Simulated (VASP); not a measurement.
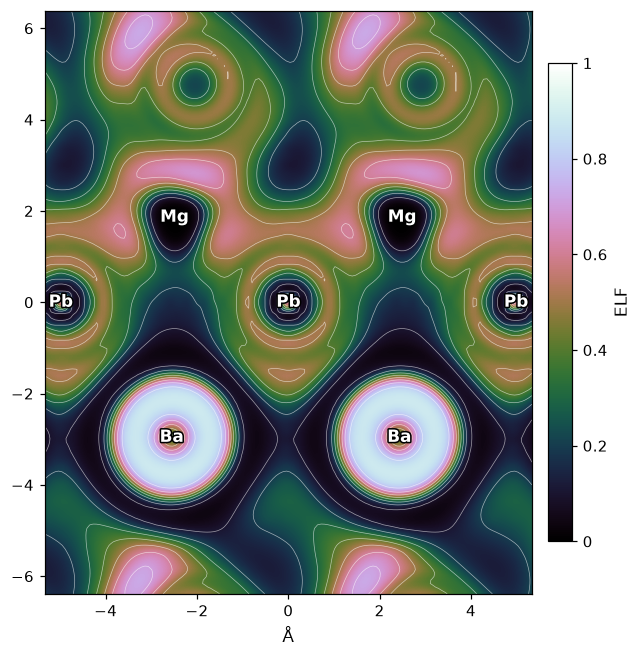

*Ba2Mg3Pb4 (distorted or defective cell). Electron localisation function on the (100) plane of the calculation cell.*

The calculation used VASP 6.6.1, Kohn-Sham DFT of a periodic cell, PBE, VASP PAW PBE potentials, recommended.

In a PAW calculation such maps are meaningful between the atoms, not at the nuclei.

```
Pb Mg Ba
1.0
     4.98524    0.00000    0.00000
     0.00000    4.98524    0.00000
     0.00000    0.00000   12.07426
Pb Mg Ba
4 3 2
Direct
  0.10437 0.59460 0.89774
  0.40273 0.90871 0.10498
  0.99473 0.00626 0.50053
  0.50853 0.49383 0.50067
  0.75156 0.25032 0.99948
  0.01073 0.50683 0.65450
  0.49239 0.99301 0.34774
  0.99153 0.49374 0.25525
  0.51046 0.00609 0.74442
```

> What does the map show?

The section cuts through Pb, Mg and Ba sites. Atoms just off the plane (Pb, 0.5 Å away) can leave unmarked features too. Mg–Pb (3.11 Å): the ELF peaks at about 0.55 in the valence shell of Pb, 1.9 Å from its nucleus, and is about 0.50 at the midpoint. The features right at Ba lie inside the PAW spheres, where the map follows smoothed inner orbitals and isn't to be read closely.

The PBE single point behind this (9 atoms in its input) took 2.6 min (wall time) on one MPI rank of Intel Xeon Platinum 8559C (Emerald Rapids). Launch command: `mpirun -np 1 vasp_std > vasp.out`. The host was shared with other jobs.
